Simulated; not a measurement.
# Bands by layer and vacuum level of trilayer CaHBr, part 2 of 3

Wanted: the bands by layer, the work function or ionisation potential, and valence spectra of trilayer CaHBr.

DFT, PBEsol, plane-wave PAW, default files, scalar-relativistic.

So far, gap on the k-mesh (eV): step 3 (relaxation) 3.62.

**4. Layer-resolved bands, DOS and potential**

This is the main run. States are solved along the surface zone's path and weighed by where they lie along the normal, since photoemission sees the top layers.

input.yaml reads:

```yaml
crystal:
  lattice:
    - [3.858, 0.0, 0.0]
    - [0.0, 3.858, 0.0]
    - [0.0, 0.0, 36.04326]
  atoms:
    - { symbol: Br, position: [0.5, 0.0, 0.7652554744] }
    - { symbol: Ca, position: [0.0, 0.5, 0.7295201045] }
    - { symbol: H, position: [0.5, 0.5, 0.6954430001] }
    - { symbol: H, position: [0.0, 0.0, 0.6954430001] }
    - { symbol: Ca, position: [0.5, 0.0, 0.6611525227] }
    - { symbol: Br, position: [0.0, 0.5, 0.6283965249] }
    - { symbol: Br, position: [0.5, 0.0, 0.5669298197] }
    - { symbol: Ca, position: [0.0, 0.5, 0.5341989354] }
    - { symbol: H, position: [0.5, 0.5, 0.5] }
    - { symbol: H, position: [0.0, 0.0, 0.5] }
    - { symbol: Ca, position: [0.5, 0.0, 0.4658010646] }
    - { symbol: Br, position: [0.0, 0.5, 0.4330701803] }
    - { symbol: Br, position: [0.5, 0.0, 0.3716034751] }
    - { symbol: Ca, position: [0.0, 0.5, 0.3388474773] }
    - { symbol: H, position: [0.5, 0.5, 0.3045569999] }
    - { symbol: H, position: [0.0, 0.0, 0.3045569999] }
    - { symbol: Ca, position: [0.5, 0.0, 0.2704798955] }
    - { symbol: Br, position: [0.0, 0.5, 0.2347445256] }
kpoints:
  mp_grid: { grid: [8, 8, 1] }
scf:
  occupations: { method: fermi_dirac, width: 0.02 }
  n_extra_bands: 18
hamiltonian:
  xc: pbesol
  pseudopotentials: { kind: paw }
output:
  forces: true
  write_potential: true
  volumetric_format: []
  efg: { contact_densities: true }
  dos:
    projected:
      site_lists:
        layer_1: [0]
        layer_2: [1]
        layer_3: [3, 2]
        middle: [7, 8, 9, 10]
        other_layers: [4, 5, 6, 11, 12, 13, 14, 15, 16, 17]
    de: 0.05
    e_range: [-30, 12]
    method: { smearing: { sigma: 0.12, scheme: gaussian } }
  eigenstates:
    kpoints:
      - [0.5, 0.5, 0.0]
      - [0.46428571, 0.46428571, 0.0]
      - [0.42857143, 0.42857143, 0.0]
      - [0.39285714, 0.39285714, 0.0]
      - [0.35714286, 0.35714286, 0.0]
      - [0.32142857, 0.32142857, 0.0]
      # [... 26 more points ...]
      - [0.5, 0.4, 0.0]
      - [0.5, 0.45, 0.0]
    e_range: [-8.0, 6.0]
    unfold:
      supercell_matrix: [[1, 0, 0], [0, 1, 0], [0, 0, 1]]
      layers:
        axis: 3
        edges: [0.123767, 0.287519, 0.447224, 0.552776, 0.71248, 0.876231]
```

On the command line:

```
dft run input.yaml --threads 2 --pin off --max-ram 6144MiB --backend cpu --events-out ev --progress --plain --runs-dir out
```

Numbers of over 12 decimals in the logs are rounded to 6 here.

Output:

```text
[...]
Crystal: 18 atoms, lattice volume = 536.474 Å³
Basis set: ecut = 420 eV, 10585 PW (Γ), exchange–correlation on 54×54×486 points (8 copies of the dense FFT grid, shifted against one another)
Bands: 72, of which v1, the nominal top of the filled ones, is band 54 counted from 1 (53 counted from 0)
Symmetry: 16 space group operations
[...]
k-points: 15 of 64
[...]
SCF iter   1: F=—  HF=-27299.634608 eV  |F-HF|=—  |Δ(HF+E_count)|=         —  Δρ=4.16e-3  dr2=8.05e-2  ethr=1.77e-3  ⟨swp⟩=16.4  Hψ=7823  notcnv=0  defer=26
[...]
SCF iter   7: F=-27299.609357 eV  HF=-27299.609357 eV  |F-HF|=3.16e-8  |Δ(HF+E_count)|=   2.08e-8  Δρ=3.01e-6  dr2=3.26e-8  ethr=9.26e-11  ⟨swp⟩=34.0  Hψ=11157  notcnv=0
the search or the solves at the SCF's close seem to have found levels that the self-consistency loop had missed (the run counts 1). By its estimate they hold under 1e-12 electrons; where the run keeps them, the occupations were computed again with them
SCF 1 converged in 7 iterations: F = -27299.609357 eV  dr2 = 3.26e-8
[...]
SCF converged after 7 iterations
Free energy (F): -27299.609357 eV
[...]
Internal energy: -27299.609357 eV  (E = F + TS)
E sigma→0 (E₀):  -27299.609357 eV
Fermi energy:    2.399085 eV
[...]
--- Forces (eV/Å), atoms counted from 1 ---
  atom   1  Br     0.00000000     0.00000000     0.06903601
  atom   2  Ca     0.00000000     0.00000000     0.07300397
  atom   3  H      0.00000000     0.00000000     0.00561598
  atom   4  H     -0.00000000     0.00000000     0.00561598
  atom   5  Ca     0.00000000     0.00000000     0.03216889
  atom   6  Br     0.00000000     0.00000000     0.00038700
  atom   7  Br     0.00000000     0.00000000     0.01311853
  atom   8  Ca     0.00000000     0.00000000     0.00205047
  atom   9  H      0.00000000     0.00000000    -0.00000000
  atom  10  H      0.00000000     0.00000000     0.00000000
  atom  11  Ca     0.00000000     0.00000000    -0.00205047
  atom  12  Br     0.00000000     0.00000000    -0.01311853
  atom  13  Br     0.00000000     0.00000000    -0.00038700
  atom  14  Ca     0.00000000     0.00000000    -0.03216889
  atom  15  H     -0.00000000     0.00000000    -0.00561598
  atom  16  H      0.00000000     0.00000000    -0.00561598
  atom  17  Ca     0.00000000     0.00000000    -0.07300397
  atom  18  Br     0.00000000     0.00000000    -0.06903601
  max |Σ_I F_I| component: 1.39e-17 eV/Å
--- PAW observables at the nuclei: V_zz in 10²¹ V/m², potentials from the cell's mean, atoms counted from 1 ---
  atom   1  Br V_zz =    -5.837861   η = 0.0000   by run symmetry: allowed
            electrostatic potential = -4902.775422 V   contact ρ = 292709.741034 e/Å³
  atom   2  Ca V_zz =    +1.664345   η = 0.0000   by run symmetry: allowed
            electrostatic potential = -2208.705954 V   contact ρ = 41137.932201 e/Å³
  atom   3  H  V_zz =    -0.031309   η = 0.3841   by run symmetry: allowed
            electrostatic potential = -38.394678 V   contact ρ = 2.771554 e/Å³
  atom   4  H  V_zz =    -0.031309   η = 0.3841   by run symmetry: allowed
            electrostatic potential = -38.394678 V   contact ρ = 2.771554 e/Å³
  atom   5  Ca V_zz =    +1.249944   η = 0.0000   by run symmetry: allowed
            electrostatic potential = -2208.738753 V   contact ρ = 41137.849685 e/Å³
  atom   6  Br V_zz =    -2.204687   η = 0.0000   by run symmetry: allowed
            electrostatic potential = -4902.518574 V   contact ρ = 292710.557836 e/Å³
  atom   7  Br V_zz =    -2.343329   η = 0.0000   by run symmetry: allowed
            electrostatic potential = -4902.519956 V   contact ρ = 292710.566191 e/Å³
  atom   8  Ca V_zz =    +1.286956   η = 0.0000   by run symmetry: allowed
            electrostatic potential = -2208.732678 V   contact ρ = 41137.851821 e/Å³
  atom   9  H  V_zz =    -0.028985   η = 0.0000   by run symmetry: allowed
            electrostatic potential = -38.370968 V   contact ρ = 2.771743 e/Å³
  atom  10  H  V_zz =    -0.028985   η = 0.0000   by run symmetry: allowed
            electrostatic potential = -38.370968 V   contact ρ = 2.771743 e/Å³
  atom  11  Ca V_zz =    +1.286956   η = 0.0000   by run symmetry: allowed
            electrostatic potential = -2208.732678 V   contact ρ = 41137.851821 e/Å³
  atom  12  Br V_zz =    -2.343329   η = 0.0000   by run symmetry: allowed
            electrostatic potential = -4902.519956 V   contact ρ = 292710.566191 e/Å³
  atom  13  Br V_zz =    -2.204687   η = 0.0000   by run symmetry: allowed
            electrostatic potential = -4902.518574 V   contact ρ = 292710.557836 e/Å³
  atom  14  Ca V_zz =    +1.249944   η = 0.0000   by run symmetry: allowed
            electrostatic potential = -2208.738753 V   contact ρ = 41137.849685 e/Å³
  atom  15  H  V_zz =    -0.031309   η = 0.3841   by run symmetry: allowed
            electrostatic potential = -38.394678 V   contact ρ = 2.771554 e/Å³
  atom  16  H  V_zz =    -0.031309   η = 0.3841   by run symmetry: allowed
            electrostatic potential = -38.394678 V   contact ρ = 2.771554 e/Å³
  atom  17  Ca V_zz =    +1.664345   η = 0.0000   by run symmetry: allowed
            electrostatic potential = -2208.705954 V   contact ρ = 41137.932201 e/Å³
  atom  18  Br V_zz =    -5.837861   η = 0.0000   by run symmetry: allowed
            electrostatic potential = -4902.775422 V   contact ρ = 292709.741034 e/Å³
--- Band table (eV; the first three rows and the last of 15) ---
  k-point 0: bands = [... 50 lower, 0.1332, 0.1344, 0.1744, 0.5812, 4.1970, 4.3889, 4.4805, 4.9913, ... 14 higher]
  k-point 1: bands = [... 50 lower, 0.2054, 0.2087, 0.3543, 0.5633, 4.4941, 4.6371, 4.7230, 4.9195, ... 14 higher]
  k-point 2: bands = [... 50 lower, 0.1631, 0.2980, 0.4576, 0.4712, 4.7513, 4.9852, 5.0812, 5.1070, ... 14 higher]
  k-point 14: bands = [... 50 lower, -0.5092, -0.5092, -0.4282, -0.4282, 4.5599, 4.5599, 4.9510, 4.9510, ... 14 higher]
```

Run time: 81 s. Hardware: 2 threads of Arm Neoverse V1, shared host; peak memory 1.3 GiB.

Numbers from this step:

| Property | Result |
| --- | --- |
| free energy | -27299.6094 eV |
| Fermi energy | 2.399 eV |
| zero of energy | valence-band maximum |
| share of occupied states in no projected shell | 0.0173 of the occupied states in the window |

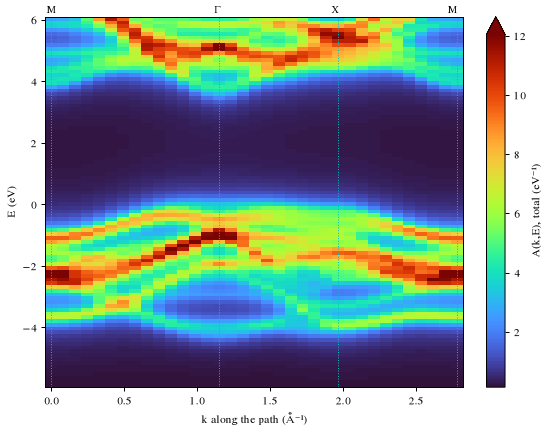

A(k,E), total over k along the path and E. Zero: valence-band maximum.

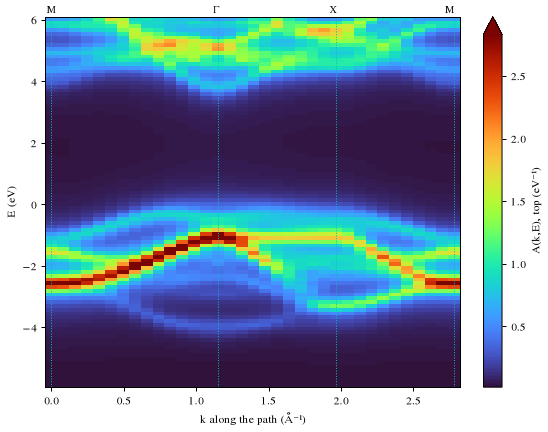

A(k,E), top over k along the path and E. Zero: valence-band maximum.

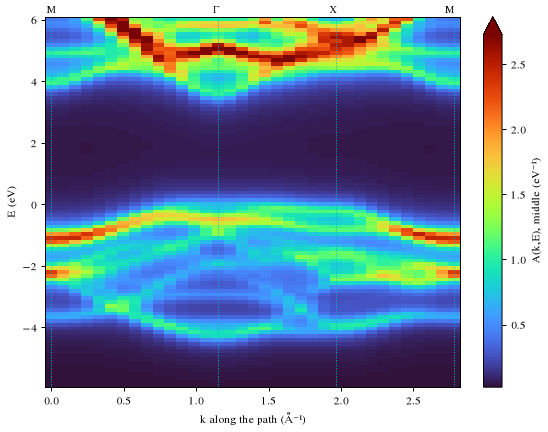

A(k,E), middle over k along the path and E. Zero: valence-band maximum.

Peaks of A(k,E) at the labelled points: for each region the eleven nearest the zero at most, each over 6 % of that point's highest, and the highest may be left out; weight and spread sum the levels within three half widths or 0.3 eV, so near peaks share levels. Peaks of the spectral function, the first 40 of 69 rows:

```csv
point,weight on,E (eV),A (1/eV),weight near the peak,rms spread of levels (eV)
M,total,-3.64,6.926,4,0.005
M,total,-2.24,14.47,12,0.164
M,total,-1.52,6.167,8,0.207
M,total,-1.1,9.626,8,0.207
M,total,4,4.155,4,0.196
M,total,4.36,4.394,6,0.389
M,total,4.92,3.996,4,0.279
M,total,5.88,3.919,2,0
M,top,-2.56,3.143,1.969,0.051
M,top,-1.54,1.726,1.279,0.201
M,top,4.38,0.61,0.783,0.357
M,top,4.92,0.706,0.665,0.277
M,top,5.88,0.951,0.538,0
M,middle,-3.64,0.642,0.36,0.005
M,middle,-2.24,2.395,1.528,0.053
M,middle,-1.12,2.427,1.745,0.088
M,middle,3.98,1.11,0.789,0.161
M,middle,4.92,1.034,0.736,0.235
M,middle,5.88,0.491,0.181,0
Γ,total,-4,3.633,3,0.146
Γ,total,-2.92,2.46,2,0.279
Γ,total,-1.94,8.875,6,0.167
Γ,total,-0.98,14.28,13,0.255
Γ,total,-0.48,8.516,14,0.325
Γ,total,3.84,4.557,4,0.294
Γ,total,4.54,6.209,10,0.276
Γ,total,5.1,13.46,10,0.223
Γ,total,5.88,6.733,4,0.067
Γ,top,-3.96,0.31,0.21,0.11
Γ,top,-2.9,0.269,0.309,0.262
Γ,top,-2.36,0.485,0.506,0.395
Γ,top,-1.84,0.587,0.406,0.256
Γ,top,-1.06,3.456,2.177,0.043
Γ,top,-0.46,0.992,2.63,0.27
Γ,top,3.86,0.759,0.487,0.172
Γ,top,4.58,1.002,1.75,0.251
Γ,top,5.12,2.162,1.716,0.241
Γ,top,5.9,0.82,0.467,0.073
Γ,middle,-4.22,0.94,0.762,0.164
Γ,middle,-2.92,0.489,0.328,0.247
```

The DOS has structure finer than the step of the table below, so its rows give means over 2 eV, whole bins alone (the curve runs from -21.9 to 5.44 eV). Peaks (eV: height): total -19.9: 125, -13.8: 21.1, -2.0: 20.3, 4.7: 21.1; Br 4p -3.6: 10.2, -3.0: 7.44, -2.0: 17.9; H 1s -3.9: 1.78, -2.1: 1.69, -0.5: 8.32; Ca 4s -13.7: 0.975, -3.9: 1.61, -3.0: 0.884, 4.5: 2.06; Ca 3d* 4.7: 18.5.

* holds the states left over by the projection beside any projected weight of its own. The DOS by E, zero at the valence-band maximum; means over each step; 7 of 8 lines; values in states/eV/cell:

```csv
E (eV),total,Br 4p,H 1s,Ca 4s,Ca 3d*,Ca 4p,Br 4s
-20,18.0,0.0618,0.0917,0.0305,0,0,0.0349
-18,0,0,0,0,0,0,0
-16,0,0,0,0,0,0,0
-14,6.00,0.0178,0.00285,0.356,0,0.0514,5.56
-12,2.4e-4,0,0,0,0,6.8e-7,2.4e-4
-10,0,0,0,0,0,0,0
-8,0,0,0,0,0,0,0
-6,0,0,0,0,0,0,0
-4,4.71,3.30,0.666,0.582,0.0559,0.0418,0.0642
-2,13.4,11.3,1.29,0.292,0.398,0.0880,0.0576
0,5.87,2.47,2.91,0.0763,0.378,0.0302,0.00876
2,0,0,0,0,0,0,0
4,6.54,0.0999,0.0315,0.701,5.66,0.00111,0.0484
```

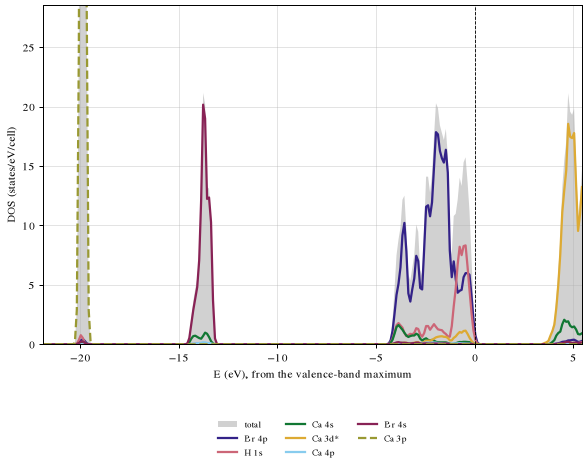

DOS, plotted against E. The peaks of deep states run off the scale.

Sums over each group's atoms; a table of it gives point samples, which can step over narrow peaks. DOS of the group against E, zero at the valence-band maximum; 7 of 16 lines; values in states/eV:

```csv
E (eV),other layers: Br 4p,layer 1: Br 4p,layer 3: H 1s,other layers: H 1s,middle: H 1s,other layers: Ca 4s,middle: Ca 4s
-20.0,0.186,0.0310,0.179,0.179,0.185,0.0618,0.0447
-17.5,0,0,0,0,0,0,0
-15.0,0,0,0,0,0,0,0
-12.5,0,0,0,0,0,0,0
-10.0,0,0,0,0,0,0,0
-7.5,0,0,0,0,0,0,0
-5.0,0,0,0,0,0,0,0
-2.5,7.23,1.92,0.345,0.345,0.494,0.190,0.140
0.0,1.23,0.121,0.176,0.176,0.372,0.0126,0.0148
2.5,0,0,0,0,0,0,0
5.0,0.300,0.0676,0.0225,0.0225,0.0155,0.693,0.496
```

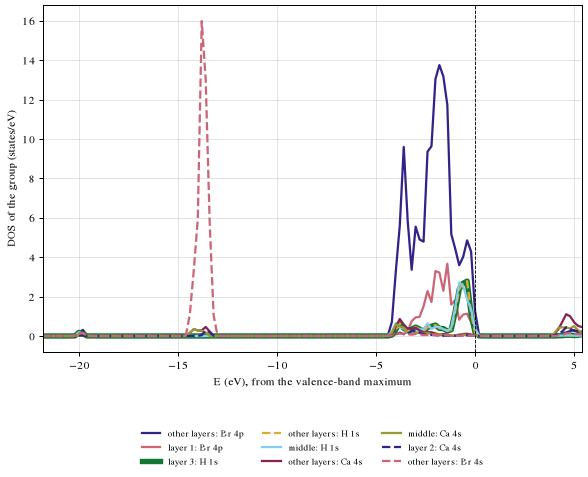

DOS of the group against E.

Simulated valence spectra by photon energy, shown to 13 eV, since a deeper line would dwarf them at some energies; the 100 % can be that line's tail at the edge; this run's widths, added to any smearing of the DOS itself: Gaussian 0.15 eV, Lorentzian 0.05 eV plus 0.08 an eV of depth. Table of intensity by binding energy, zero at the valence-band maximum; values in % of the maximum within 13 eV:

| binding energy (eV) | 21.2 eV | 100 eV | 1253.6 eV | 1486.7 eV | 9251.7 eV |
| --- | --- | --- | --- | --- | --- |
| -1 | 0.977 | 1.32 | 1.13 | 1.12 | 1.21 |
| 0 | 12.4 | 12.1 | 11.0 | 11.1 | 12.5 |
| 1 | 63.0 | 65.2 | 50.4 | 49.9 | 45.7 |
| 2 | 93.2 | 92.6 | 93.3 | 93.3 | 93.6 |
| 3 | 33.5 | 32.4 | 36.0 | 36.3 | 40.8 |
| 4 | 9.95 | 8.15 | 13.9 | 14.6 | 21.8 |
| 5 | 1.21 | 1.83 | 1.98 | 2.01 | 2.68 |
| 6 | 0.538 | 1.41 | 1.27 | 1.28 | 1.74 |
| 7 | 0.316 | 1.41 | 1.17 | 1.17 | 1.71 |
| 8 | 0.210 | 1.61 | 1.28 | 1.28 | 2.02 |
| 9 | 0.151 | 2.00 | 1.57 | 1.57 | 2.71 |
| 10 | 0.114 | 2.74 | 2.14 | 2.16 | 4.11 |
| 11 | 0.0888 | 4.36 | 3.43 | 3.49 | 7.35 |
| 12 | - | 9.33 | 7.34 | 7.56 | 17.6 |

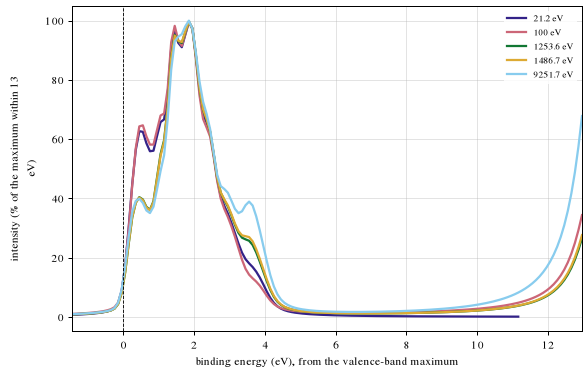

Intensity against binding energy.

Maxima picked by a test of local sharpness, so broad peaks and shoulders can be missing; peaks within 0.45 eV of a curve's cut are left out. Valence peaks, by row:

```csv
photon energy (eV),binding energy (eV),height (% of the maximum within 13 eV),main shell,its share (%)
21.2,1.882,100,Br 4p,92.71
21.2,1.432,96.89,Br 4p,93.05
21.2,0.4821,63.42,Br 4p,58.68
100,19.83,169.9,Ca 3p,99.47
100,13.43,55.18,Br 4s,94.22
100,1.882,100,Br 4p,85.01
100,1.432,98.74,Br 4p,84.96
100,0.5321,65.35,Br 4p,52.5
1254,19.83,111.8,Ca 3p,99.19
1254,13.53,45.96,Br 4s,94.97
1254,1.882,100,Br 4p,98.76
1254,1.482,95.31,Br 4p,98.8
1254,0.4821,40.56,Br 4p,96.87
1487,19.83,104.2,Ca 3p,99.09
1487,13.53,48.27,Br 4s,95.45
1487,1.882,100,Br 4p,98.8
1487,1.482,95.17,Br 4p,98.84
1487,0.4821,40.39,Br 4p,97.17
9252,19.83,47.98,Ca 3p,95.29
9252,13.63,131,Br 4s,98.82
9252,3.582,38.91,Br 4p,88.53
9252,1.882,100,Br 4p,97.85
9252,0.4321,39.94,Br 4p,96.56
```

The planar mean, electrostatic potential oscillates, so the rows of the table below give means over windows of 2 Å about each position, cut where the curve ends. Its maxima inside the range that stand out by 2 % of the span (Å: eV): 9.2: -4.31, 10.7: 0.872, 11.3: 0.881, 12.6: -5.61, 14.5: 4.03, 17.7: 0.947, 18.4: 0.947, 21.5: 4.03, 23.4: -5.61, 24.8: 0.881, 25.4: 0.872, 26.8: -4.31. Its minima: 8.6: -7.09, 9.6: -5.56, 11.0: -0.128, 12.3: -5.96, 13.2: -7.69, 15.7: -7.71, 18.1: -0.0448, 20.3: -7.71, 22.8: -7.69, 23.7: -5.96, 25.1: -0.128, 26.4: -5.56, 27.4: -7.09.

From the valence-band maximum. The planar mean, electrostatic potential by z; means over each step:

```
z (Å)  planar mean, electrostatic potential (eV)
    0                                       6.54
    2                                       6.54
    4                                       6.54
    6                                       6.47
    8                                      -1.08
   10                                      -2.77
   12                                      -3.35
   14                                      -1.48
   16                                      -5.75
   18                                     -0.764
   20                                      -5.83
   22                                      -1.34
   24                                      -3.50
   26                                      -2.66
   28                                      -1.33
   30                                       6.46
   32                                       6.54
   34                                       6.54
```

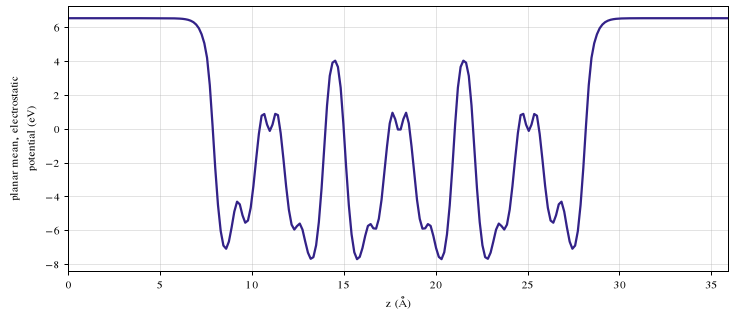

Planar mean, electrostatic potential, plotted against z.

The intensity has structure finer than the step of the table below, so its rows give means over 2 eV, whole bins alone (the curve runs from -21.9 to 1.44 eV). Peaks (eV: height): Br K-beta valence -1.9: 100.0; Br K-beta valence, E along x -2.0: 102; Br K-beta valence, E along y -2.0: 102; Br K-beta valence, E along z -1.8: 96.6; Br L3-N1 -13.7: 99.9.

Shapes are the site's partial DOS without matrix elements, which overweights lines from ligand s bands. Intensity against emission energy less the core level's binding energy, zero at the valence-band maximum; means over each step; values in % of the unpolarised maximum:

```csv
emission energy less the core level's binding energy (eV),Br K-beta valence,"Br K-beta valence, E along x","Br K-beta valence, E along y","Br K-beta valence, E along z",Br L3-N1
-20,1.08,1.13,1.13,0.964,3.87
-18,1.18,1.22,1.22,1.11,7.55
-16,1.41,1.43,1.43,1.37,25.0
-14,1.89,1.91,1.91,1.86,83.7
-12,2.64,2.67,2.67,2.59,39.8
-10,4.11,4.16,4.16,4.01,9.90
-8,7.53,7.65,7.65,7.30,4.21
-6,18.2,18.5,18.5,17.5,2.54
-4,54.6,56.2,56.2,51.4,3.02
-2,94.0,95.6,95.6,90.9,2.59
0,54.7,51.5,51.5,61.2,1.21
```

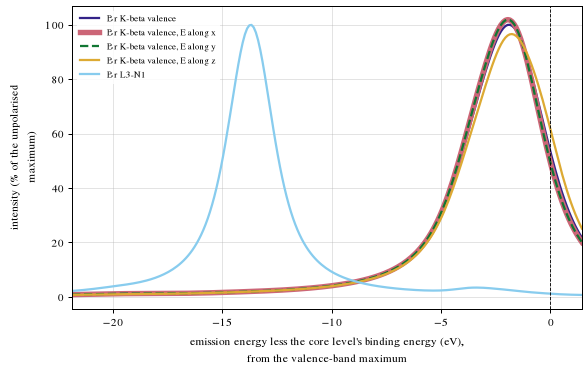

Intensity, plotted against emission energy less the core level's binding energy.

(Part 2 of 3 ends here.)

[Logs are printed without paths, hosts, clocks, repeated set-up lines and the standing remarks that a program may print on its own settings, such as how far it seeks lower states.]

[Hosts, paths, dates, database ids (printed as entryN), source tags and the programs' standing remarks are cut or masked in the printed files.]

[Maps of the electrostatic potential energy from the program leave out the sawtooth potential of an applied field or a dipole correction, so their vacuum need not be flat; work functions include it.]
